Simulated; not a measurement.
# Relaxation around Te on the O site in SrO

Te on the O site in SrO, a crystal with space group Fm3̄m: neutral, in a supercell of 54 atoms. The atoms were relaxed with r²SCAN.

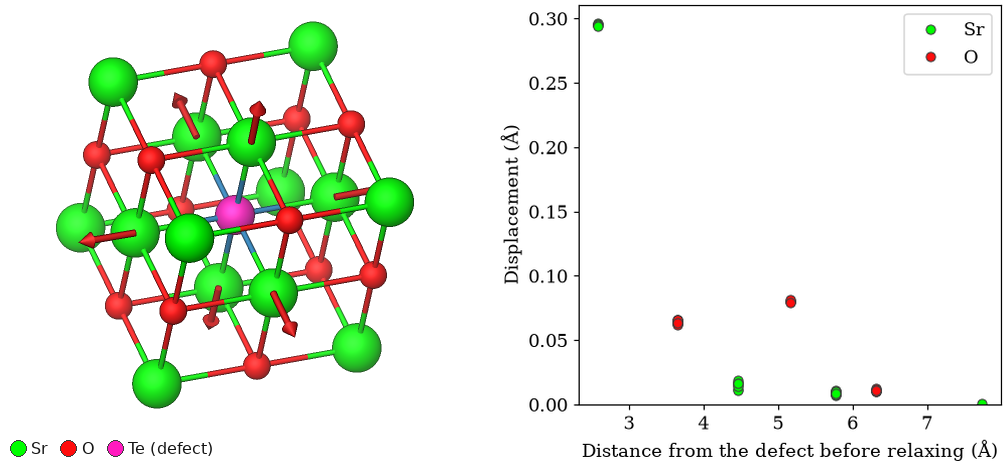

Left: the surroundings of the defect before relaxing, with arrows 5 times as long as the displacements. Right: how far each other atom moves.

The nearest neighbours of the Te atom are six Sr. Their distance from it grows from 2.58 to 2.87 Å on average. The largest displacement of another atom is 0.30 Å; beyond 5.5 Å, half the shortest distance between a defect and its periodic image, no atom moves by more than 0.02 Å.

Measured cost: 2.1 min on 4 threads of Arm Neoverse V1, shared host (relaxation of atoms, r2SCAN, Sr27TeO26, 54 atoms, k-mesh 1×1×1, cutoff 500 eV).
